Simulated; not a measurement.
**Charge state +1 of Ga_i (4-fold void) in Ga2O3 (R-3c)**

Aim: the structure, spin and electronic states of Ga_i (4-fold void) in Ga2O3 (R-3c) with charge +1. The model is a cell of 80 host atoms with 1 Ga put in.

Main program and level: unnamed code; plane-wave PAW DFT, PBEsol; relaxation and single points of a defect supercell at fixed charge in a uniform background.

## Step 1: Starting point

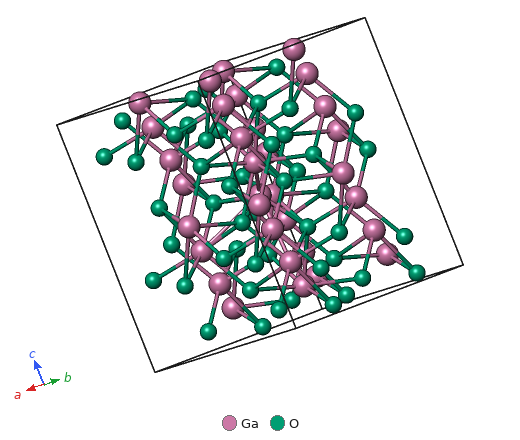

Start, viewed slightly off an axis; gallium pink, oxygen teal.

The cell holds 81 atoms: 33 Ga and 48 O. Its edges and angles: a = 10.665 Å, b = 10.665 Å, c = 10.665 Å, α = 55.9°, β = 55.9°, γ = 55.9°. It derives from Ga2O3 (space group R-3c). Nearest the centre at fractional (0.043, 0.489, 0.447): Ga81 at 0.00 Å, Ga41 at 1.82 Å, O26 at 1.82 Å, O69 at 1.82 Å, O8 at 1.82 Å, Ga33 at 2.18 Å, O75 at 2.42 Å, O17 at 2.42 Å. The cell carries charge +1.

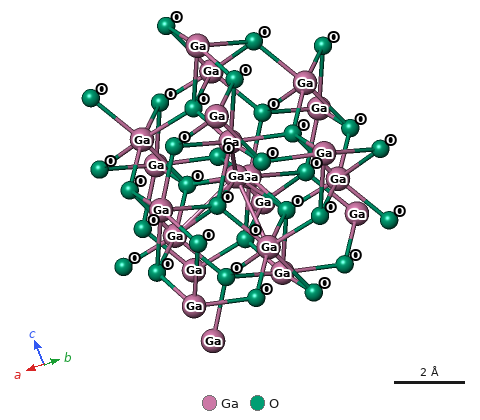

The atoms within 5 Å of the centre.

Structure file:

```xyz
81
Lattice="5.0010 2.8873 8.9658 -5.0010 2.8873 8.9658 0.0000 -5.7747 8.9658" Properties=species:S:1:pos:R:3 pbc="T T T"
Ga    0.0000    0.0000   11.5084
Ga    0.0000    0.0000    8.6647
Ga    0.0000    0.0000    1.9403
Ga    0.0000    0.0000    4.7840
O     0.7571    1.5760    5.6036
O     0.9863   -1.4437    5.6036
O    -1.7434   -0.1323    5.6036
O    -0.7571   -1.5760    7.8451
O     1.7434    0.1323    7.8451
O    -0.9863    1.4437    7.8451
Ga    0.0000   -2.8873   15.9913
Ga    0.0000   -2.8873   13.1476
Ga    0.0000   -2.8873    6.4232
Ga    0.0000   -2.8873    9.2670
O     0.7571   -1.3114   10.0866
O     0.9863   -4.3310   10.0866
O    -1.7434   -3.0197   10.0866
O    -0.7571   -4.4633   12.3280
O     1.7434   -2.7550   12.3280
O    -0.9863   -1.4437   12.3280
Ga   -2.5005    1.4437   15.9913
Ga   -2.5005    1.4437   13.1476
Ga   -2.5005    1.4437    6.4232
Ga   -2.5005    1.4437    9.2670
O    -1.7434    3.0197   10.0866
O    -1.5142    0.0000   10.0866
O    -4.2439    1.3114   10.0866
O    -3.2576   -0.1323   12.3280
O    -0.7571    1.5760   12.3280
O    -3.4868    2.8873   12.3280
Ga   -2.5005   -1.4437   20.4742
Ga   -2.5005   -1.4437   17.6305
Ga   -2.5005   -1.4437   10.9061
Ga   -2.5005   -1.4437   13.7499
O    -1.7434    0.1323   14.5695
O    -1.5142   -2.8873   14.5695
O    -4.2439   -1.5760   14.5695
O    -3.2576   -3.0197   16.8109
O    -0.7571   -1.3114   16.8109
O    -3.4868    0.0000   16.8109
Ga    2.5005    1.4437   15.9913
Ga    2.5005    1.4437   13.1476
Ga    2.5005    1.4437    6.4232
Ga    2.5005    1.4437    9.2670
O     3.2576    3.0197   10.0866
O     3.4868    0.0000   10.0866
O     0.7571    1.3114   10.0866
O     1.7434   -0.1323   12.3280
O     4.2439    1.5760   12.3280
O     1.5142    2.8873   12.3280
Ga    2.5005   -1.4437   20.4742
Ga    2.5005   -1.4437   17.6305
Ga    2.5005   -1.4437   10.9061
Ga    2.5005   -1.4437   13.7499
O     3.2576    0.1323   14.5695
O     3.4868   -2.8873   14.5695
O     0.7571   -1.5760   14.5695
O     1.7434   -3.0197   16.8109
O     4.2439   -1.3114   16.8109
O     1.5142    0.0000   16.8109
Ga    0.0000    2.8873   20.4742
Ga    0.0000    2.8873   17.6305
Ga    0.0000    2.8873   10.9061
Ga    0.0000    2.8873   13.7499
O     0.7571    4.4633   14.5695
O     0.9863    1.4437   14.5695
O    -1.7434    2.7550   14.5695
O    -0.7571    1.3114   16.8109
O     1.7434    3.0197   16.8109
O    -0.9863    4.3310   16.8109
Ga    0.0000    0.0000   24.9572
Ga    0.0000    0.0000   22.1134
Ga    0.0000    0.0000   15.3891
Ga    0.0000    0.0000   18.2328
O     0.7571    1.5760   19.0524
O     0.9863   -1.4437   19.0524
O    -1.7434   -0.1323   19.0524
O    -0.7571   -1.5760   21.2938
O     1.7434    0.1323   21.2938
O    -0.9863    1.4437   21.2938
Ga   -2.2294   -1.0461    8.7786
```

The host's dielectric constants go in as inputs: (4.48, 4.48, 4.34) for the electrons alone, (13.08, 13.08, 18.82) with the ions, computed on the host (DFPT, PBEsol).

The cell's shortest repeat is 10.0 Å.

## Step 2: Relaxation, PBEsol

Each atom starts 0.05 Å or so off its site in a random direction. Forces are taken at one point at (¼, ¼, ¼). The cell holds 1 electron fewer than the neutral one, with a uniform background that keeps it neutral on the whole.

The input, qp1.relax/input.yaml:

```yaml
crystal:
  lattice:
    - [2.50051634, 1.4436738, 4.48291352]
    - [-2.50051634, 1.4436738, 4.48291352]
    - [0.0, -2.88734754, 4.48291354]
  atoms:
    - { symbol: Ga, position: [0.85572467, 0.85572467, 0.85572467] }
    - { symbol: Ga, position: [0.64427533, 0.64427533, 0.64427533] }
    - { symbol: Ga, position: [0.14427533, 0.14427533, 0.14427533] }
    - { symbol: Ga, position: [0.35572467, 0.35572467, 0.35572467] }
    - { symbol: O, position: [0.75, 0.4472156, 0.0527844] }
    - { symbol: O, position: [0.4472156, 0.0527844, 0.75] }
    - { symbol: O, position: [0.0527844, 0.75, 0.4472156] }
    - { symbol: O, position: [0.25, 0.5527844, 0.9472156] }
    - { symbol: O, position: [0.9472156, 0.25, 0.5527844] }
    - { symbol: O, position: [0.5527844, 0.9472156, 0.25] }
  supercell: [2, 2, 2]
  defects:
    - { interstitial: { symbol: Ga, position: [0.043095, 0.488884, 0.447135] } }
total_charge: 1
basis:
  ecutwfc: 420
  xc_grid: 2
hamiltonian:
  xc: pbesol
  pseudopotentials: { kind: paw, paw: { folder: soft_1 }, xc_functional: pbe }
kpoints:
  mp_grid: { grid: [1, 1, 1], shift: [0.25, 0.25, 0.25] }
scf:
  occupations: { method: fixed }
  max_iter: 60
output:
  forces: true
  charged_corrections:
    epsilon: [4.48, 4.48, 4.34]
    static_epsilon: [13.08, 13.08, 18.82]
relax:
  f_tol: 0.02
  max_steps: 80
  random_displacement: { amplitude: 0.05, seed: 8174 }
checkpoint:
  write: "../qp1.relax.run"
  compress: false
  write_wavefunctions: true
  write_every: 100000
```

Command:

```sh
> dft run input.yaml --threads 4 --pin off --max-ram 15073MiB --backend cpu --events-out ev --progress --plain --runs-dir out
```

Numbers of over 12 decimals in the logs are rounded to 6 here.

What it wrote:

```text
[... repeated set-up lines and file paths are left out, and long positions are rounded to six places ...]
Engine: dft, aarch64-unknown-linux-gnu
Pseudopotentials: kind: paw
Pseudopotential: Ga, paw, valence charge 13, recommended cutoff 420 eV (normal), soft_1/Ga.paw
Pseudopotential: O, paw, valence charge 6, recommended cutoff 420 eV (normal), soft_1/O.paw
Functional definition: PBEsol
  exchange = pbesol_x
  correlation = pbesol_c
Crystal: 81 atoms, lattice volume = 776.784 Å³
Basis set: ecut = 420 eV, 15215 PW (Γ), exchange–correlation on 144×144×144 points (8 copies of the dense FFT grid, shifted against one another)
Bands: 439, of which v1, the nominal top of the filled ones, is band 358 counted from 1 (357 counted from 0)
Symmetry: 1 space group operations
k-points: 1
Non-local potential: Ga, projectors of the file, l = 0: 2, l = 1: 2, l = 2: 3, l = 3: 1
Non-local potential: O, projectors of the file, l = 0: 2, l = 1: 2, l = 2: 1
PAW form: soft (Blöchl's): semilocal exchange-correlation on the pseudo side does not see the compensation charge
PAW frozen core: Ga, regenerated for the run's functional, and the local potential with it (the file was generated under x = pbe(κ = 0.804, μ = 0.219515), c = pbe(β = 0.066725))
PAW frozen core: O, regenerated for the run's functional, and the local potential with it (the file was generated under x = pbe(κ = 0.804, μ = 0.219515), c = pbe(β = 0.066725))
PAW one-centre angular grid: Ga, 590 points (default); XC on 64 Gauss nodes
PAW one-centre angular grid: O, 110 points (default); XC on 64 Gauss nodes
Initial density: superposition of atomic densities (chi_scale 0.1, normalization cell, long waves kept (reshape's long-wave potential 0.40 eV rms))
Initial wavefunctions: pseudopotential atomic-orbital guess
Functional: x = pbesol(κ = 0.804, μ = 0.123457), c = pbesol(β = 0.046)
SCF iter   1: F=—  HF=-150495.133942 eV  |F-HF|=—  |Δ(HF+E_count)|=         —  Δρ=1.24e-1  dr2=5.63e1  ethr=3.10e-3  ⟨swp⟩=5.0  Hψ=1268  notcnv=0  defer=79
preconditioner: auto → Resta (q_TF=auto, 2.691 Å⁻¹)  ε∞=4.5  [insulator: Δε(μ)=1.780 eV  Ē_g=19.119 eV  n_scr=276 (ndim 8)  ℏωp=35.7 eV  f_vac=0.000  ε∞_Penn≈4.5]
SCF iter   2: F=—  HF=-150480.490518 eV  |F-HF|=—  |Δ(HF+E_count)|=    1.46e1  Δρ=5.59e-2  dr2=1.14e1  ethr=3.10e-3  ⟨swp⟩=3.0  Hψ=829  notcnv=0  defer=77
SCF iter   3: F=—  HF=-150475.836635 eV  |F-HF|=—  |Δ(HF+E_count)|=    4.65e0  Δρ=1.77e-2  dr2=1.74e0  ethr=1.60e-3  ⟨swp⟩=2.0  Hψ=839  notcnv=0  defer=77
SCF iter   4: F=—  HF=-150475.034807 eV  |F-HF|=—  |Δ(HF+E_count)|=   8.02e-1  Δρ=4.75e-3  dr2=1.85e-1  ethr=2.43e-4  ⟨swp⟩=3.0  Hψ=726  notcnv=0  defer=79
SCF iter   5: F=—  HF=-150475.126754 eV  |F-HF|=—  |Δ(HF+E_count)|=   9.19e-2  Δρ=3.22e-3  dr2=6.47e-2  ethr=2.59e-5  ⟨swp⟩=3.0  Hψ=839  notcnv=0  defer=79
SCF iter   6: F=—  HF=-150475.137489 eV  |F-HF|=—  |Δ(HF+E_count)|=   1.07e-2  Δρ=1.11e-3  dr2=9.55e-3  ethr=9.04e-6  ⟨swp⟩=3.0  Hψ=725  notcnv=0  defer=79
SCF iter   7: F=—  HF=-150475.135278 eV  |F-HF|=—  |Δ(HF+E_count)|=   2.21e-3  Δρ=5.09e-4  dr2=2.25e-3  ethr=1.33e-6  ⟨swp⟩=2.0  Hψ=723  notcnv=0  defer=79
SCF iter   8: F=—  HF=-150475.135413 eV  |F-HF|=—  |Δ(HF+E_count)|=   1.36e-4  Δρ=1.25e-4  dr2=1.43e-4  ethr=3.15e-7  ⟨swp⟩=2.0  Hψ=796  notcnv=0  defer=79
SCF iter   9: F=—  HF=-150475.135566 eV  |F-HF|=—  |Δ(HF+E_count)|=   1.52e-4  Δρ=9.09e-5  dr2=5.52e-5  ethr=2.00e-8  ⟨swp⟩=2.0  Hψ=721  notcnv=0  defer=79
SCF iter  10: F=-150475.135561 eV  HF=-150475.135560 eV  |F-HF|=1.32e-6  |Δ(HF+E_count)|=   5.69e-6  Δρ=2.08e-5  dr2=2.99e-6  ethr=1.40e-9  ⟨swp⟩=3.0  Hψ=1527  notcnv=0
SCF 1 converged in 10 iterations: F = -150475.135561 eV  dr2 = 2.99e-6
  greatest PAW one-centre occupation: 0.999 electrons in one spin orbital (limit 2), on the Ga atom at site 40 (counted from 0), in its partial waves of l = 2
relax step   1: F+E_penalty+E_count = -150475.13556127 eV  Δ(F+E_penalty+E_count) = +0.000e0 eV  max|allowed force component| = 2.034e1 eV/Å  Δτ_max = 0.0000 Å  (10 SCF iters, dr2 threshold 1.00e-5 eV, accepted)
[... the SCF cycles and remarks between the steps are left out from here to the last step ...]
relax step   2: F+E_penalty+E_count = -150481.53651634 eV  Δ(F+E_penalty+E_count) = -6.401e0 eV  max|allowed force component| = 7.838e0 eV/Å  Δτ_max = 0.1968 Å  (7 SCF iters, dr2 threshold 1.00e-4 eV, accepted)
relax step   3: F+E_penalty+E_count = -150484.11981195 eV  Δ(F+E_penalty+E_count) = -2.583e0 eV  max|allowed force component| = 1.836e0 eV/Å  Δτ_max = 0.1960 Å  (7 SCF iters, dr2 threshold 1.00e-4 eV, accepted)
relax step   4: F+E_penalty+E_count = -150485.04712952 eV  Δ(F+E_penalty+E_count) = -9.273e-1 eV  max|allowed force component| = 6.493e-1 eV/Å  Δτ_max = 0.2000 Å  (6 SCF iters, dr2 threshold 1.00e-4 eV, accepted)
relax step   5: F+E_penalty+E_count = -150485.27058894 eV  Δ(F+E_penalty+E_count) = -2.235e-1 eV  max|allowed force component| = 7.251e-2 eV/Å  Δτ_max = 0.1458 Å  (6 SCF iters, dr2 threshold 2.63e-5 eV, accepted)
SCF iter   1: F=—  HF=-150485.275216 eV  |F-HF|=—  |Δ(HF+E_count)|=         —  Δρ=1.10e-3  dr2=3.24e-3  ethr=6.98e-6  ⟨swp⟩=5.0  Hψ=1046  notcnv=0  defer=79
SCF iter   2: F=—  HF=-150485.274318 eV  |F-HF|=—  |Δ(HF+E_count)|=   8.99e-4  Δρ=5.42e-4  dr2=7.58e-4  ethr=4.53e-7  ⟨swp⟩=3.0  Hψ=788  notcnv=0  defer=79
SCF iter   3: F=—  HF=-150485.274183 eV  |F-HF|=—  |Δ(HF+E_count)|=   1.34e-4  Δρ=1.19e-4  dr2=9.44e-5  ethr=1.06e-7  ⟨swp⟩=2.0  Hψ=704  notcnv=0  defer=75
SCF iter   4: F=—  HF=-150485.273358 eV  |F-HF|=—  |Δ(HF+E_count)|=   8.25e-4  Δρ=3.28e-5  dr2=8.12e-6  ethr=1.32e-8  ⟨swp⟩=2.0  Hψ=722  notcnv=0  defer=75
SCF iter   5: F=—  HF=-150485.273362 eV  |F-HF|=—  |Δ(HF+E_count)|=   3.19e-6  Δρ=1.81e-5  dr2=1.92e-6  ethr=1.13e-9  ⟨swp⟩=2.0  Hψ=722  notcnv=0  defer=75
SCF iter   6: F=—  HF=-150485.273361 eV  |F-HF|=—  |Δ(HF+E_count)|=   5.20e-7  Δρ=3.74e-6  dr2=1.20e-7  ethr=2.67e-10  ⟨swp⟩=2.0  Hψ=721  notcnv=0  defer=75
SCF iter   7: F=-150485.273361 eV  HF=-150485.273361 eV  |F-HF|=1.47e-8  |Δ(HF+E_count)|=   3.72e-8  Δρ=1.94e-6  dr2=2.32e-8  ethr=1.40e-11  ⟨swp⟩=4.0  Hψ=1166  notcnv=0
SCF 6 converged in 7 iterations: F = -150485.273361 eV  dr2 = 2.32e-8
relax step   6: F+E_penalty+E_count = -150485.27336103 eV  Δ(F+E_penalty+E_count) = -2.772e-3 eV  max|allowed force component| = 6.813e-3 eV/Å  Δτ_max = 0.0077 Å  (7 SCF iters, accepted)
NSCF: frozen V_eff on 1 k-points
the band table was solved once a step of the walk had ended and its energy, with any forces and stress, was formed, with the checks that follow a solve (1612 applications of the Hamiltonian). They found nothing against the state; [...]
SCF converged after 7 iterations
Free energy (F): -150485.273361 eV
Harris-Foulkes:  -150485.273361 eV  (|F-HF|=1.47e-8)
Internal energy: -150485.273361 eV  (E = F + TS)
E sigma→0 (E₀):  -150485.273361 eV
Fermi energy:    12.264162 eV
--- Per-component energies (eV) ---
  E_band       = 122.686800
  E_kinetic    = 11835.657670
  E_local      = -51915.393852  (includes V_loc(G=0)·N_el)
  E_nonlocal   = -317.890310
  E_hartree    = 31373.869364
  E_xc         = -5439.546243
  E_vxc        = -6181.969325  (∫ρ·V_xc dr)
  E_paw        = -72262.124889  (= ΣΔE_a)
  E_vpaw       = -16045.497805  (= ΣTr[D̂ρ^β])
  E_aug_tail   = 0.030815  (compensation charges beyond the density's cutoff)
  E_ewald      = -63790.048048
  E_core_change = 30.172131  (= ΣΔE_core)
  E_smearing   = -0.000000  (= −TS)
  E_closure    = 0.000000  (closes the sum)
  E_deformation_potential = 18.925702  (in the stress; not in F)
  Σ components = -150485.273361   (vs F -150485.273361, Δ=0.00e0)
--- Forces (eV/Å), atoms counted from 1 ---
  atom   1  Ga     0.00478541     0.00235469     0.00188089
  atom   2  Ga     0.00270268     0.00342957    -0.00225811
  [... 5 atoms left out ...]
  atom   8  O     -0.00213741     0.00011500     0.00010508
  [... 8 atoms left out ...]
  atom  17  O     -0.00118785     0.00070176     0.00104947
  [... 8 atoms left out ...]
  atom  26  O      0.00156374    -0.00456644     0.00184979
  [... 6 atoms left out ...]
  atom  33  Ga    -0.00330439     0.00197589     0.00262554
  [... 7 atoms left out ...]
  atom  41  Ga     0.00140470     0.00193617    -0.00546261
  [... 18 atoms left out ...]
  atom  60  O     -0.00113851     0.00085142    -0.00086341
  [... 8 atoms left out ...]
  atom  69  O      0.00549863    -0.00100775     0.00040455
  [... 5 atoms left out ...]
  atom  75  O      0.00220192     0.00222913     0.00212683
  [... 5 atoms left out ...]
  atom  81  Ga    -0.00154190     0.00056441    -0.00136874
  max |Σ_I F_I| component: 3.44e-5 eV/Å
--- Charged-cell corrections in eV (Makov–Payne, q = +1.000 e, ε = [13.080, 13.080, 18.820]) ---
  F (periodic)     = -150485.273361  (uncorrected; the corrections below are reported, never added to it)
  E_corr1          = +0.153049  (monopole, q²α_M/2ε̄L, of the cell on which ε is isotropic)
  F Makov-Payne    = -150485.120312  (F + E_corr1; no measured alignment; for a localised charge, not one spread in a band: unchecked)
  no potential alignment in this run, which stands beside a crystal: run the host's input off dft write-host-input, and read the two finished runs by dft place-levels (neither reads a slab, a wire or a sheet, whose cell leaves a vacuum)
--- Band table (eV) ---
  k-point 0: bands = ["-9.7562", "-9.2841", "-9.0496", "-8.8620", [... 431 left out ...] "20.9522", "21.0142", "21.0145", "21.1535"]
--- Relaxed structure (6 steps of the walk, 6 accepted, 0 SCFs on fresh bases) ---
  F+E_penalty+E_count = -150485.27336103 eV   max|allowed force component| = 6.813e-3 eV/Å
  atoms:
    - { symbol: Ga, position: [0.428821, 0.427003, 0.427547] }
    - { symbol: Ga, position: [0.329408, 0.316077, 0.316605] }
    [... 5 atoms left out ...]
    - { symbol: O, position: [0.116781, 0.294051, 0.462599] }
    [... 8 atoms left out ...]
    - { symbol: O, position: [0.037153, 0.383105, 0.705997] }
    [... 8 atoms left out ...]
    - { symbol: O, position: [0.205792, 0.537514, 0.382908] }
    [... 6 atoms left out ...]
    - { symbol: Ga, position: [0.090002, 0.590320, 0.590204] }
    [... 7 atoms left out ...]
    - { symbol: Ga, position: [0.909427, 0.409886, 0.409798] }
    [... 18 atoms left out ...]
    - { symbol: O, position: [0.793731, 0.462711, 0.616979] }
    [... 8 atoms left out ...]
    - { symbol: O, position: [0.962303, 0.617135, 0.293928] }
    [... 5 atoms left out ...]
    - { symbol: O, position: [0.882722, 0.706139, 0.537334] }
    [... 5 atoms left out ...]
    - { symbol: Ga, position: [-0.000220, 0.500095, 0.499942] }
```

Run time: 2.4 min. Hardware: 4 threads of Arm Neoverse V1, shared host; peak memory 2.2 GiB.

Step by step:

| step | energy less that of the first step (eV) | largest force component (eV/Å) |
| --- | --- | --- |
| 1 | 0.0000 | 20.3376 |
| 2 | -6.4010 | 7.8382 |
| 3 | -8.9843 | 1.8364 |
| 4 | -9.9116 | 0.6493 |
| 5 | -10.1350 | 0.0725 |
| 6 | -10.1378 | 0.0068 |

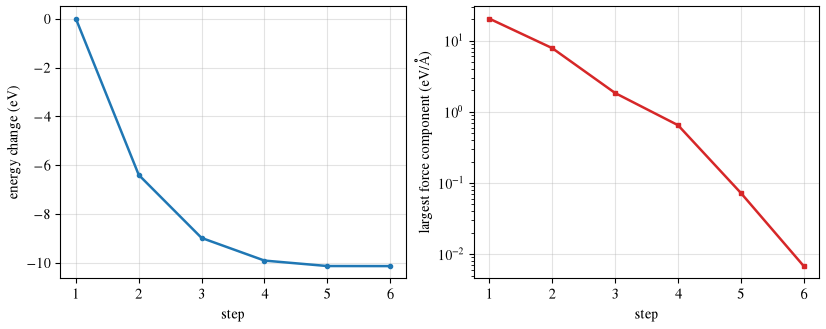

Energy and largest force along the relaxation.

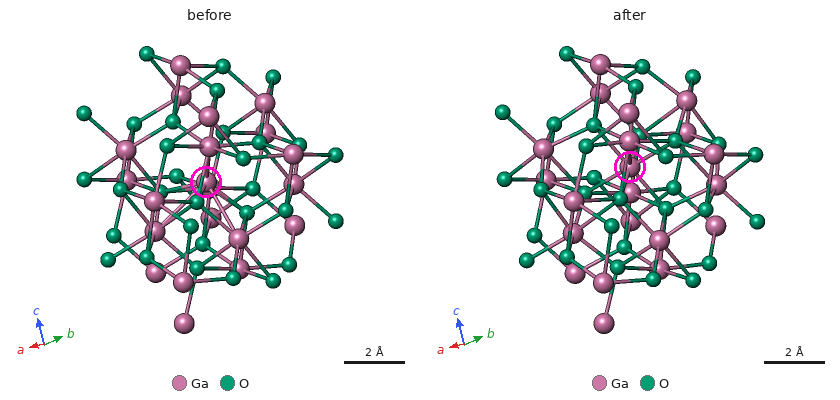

Before and after: the atoms that start within 5 Å of the centre. Ga81, which moves most, is ringed if it is among them.

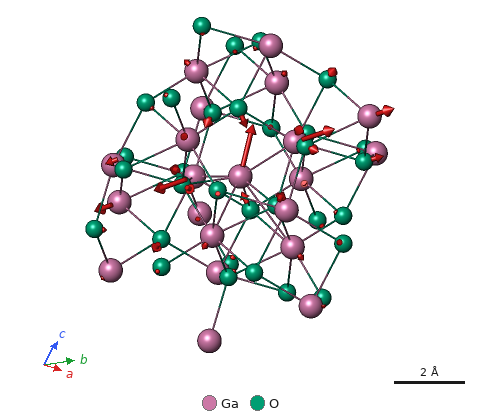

Displacements in the relaxation from the typed sites near the centre, exaggerated, the mean shift taken out; the longest in the cell stands for 0.51 Å.

The atoms that moved most (Å, from the sites as typed, ahead of the random displacement, the mean shift of all atoms taken out):

| atom | dx | dy | dz | length |
| --- | --- | --- | --- | --- |
| Ga81 | -0.268 | -0.393 | 0.185 | 0.510 |
| Ga41 | 0.003 | 0.004 | -0.489 | 0.489 |
| Ga33 | 0.004 | 0.005 | 0.485 | 0.485 |
| Ga42 | 0.003 | 0.005 | -0.267 | 0.267 |
| Ga34 | 0.003 | 0.004 | 0.262 | 0.262 |
| O60 | 0.146 | 0.070 | -0.015 | 0.163 |
| O17 | 0.018 | 0.161 | 0.011 | 0.163 |
| O7 | -0.024 | 0.078 | -0.138 | 0.160 |

The largest force component ends at 0.0068 eV/Å, within the tolerance of 0.02 eV/Å. The energy fell by 10.14 eV, counted from the randomly displaced start.

Neighbours of Ga81 at the end:

| atom | distance (Å) |
| --- | --- |
| O8 | 1.974 |
| O26 | 1.974 |
| O75 | 1.974 |
| O60 | 1.974 |
| O17 | 1.974 |
| O69 | 1.974 |
| Ga41 | 2.427 |
| Ga33 | 2.427 |

[end of part 1 of 2]

[Logs are printed without paths, hosts, clocks, repeated set-up lines and the standing remarks that a program may print on its own settings, such as how far it seeks lower states.]

[Hosts, paths, dates, database ids (printed as entryN), source tags and the programs' standing remarks are cut or masked in the printed files.]

[A defect's name tells the site on which it was built; relaxed atoms can leave that site.]

[For some hosts the program warned that the k-mesh of the response run may be too coarse for force constants and the static dielectric constant; such warnings are not shown here.]
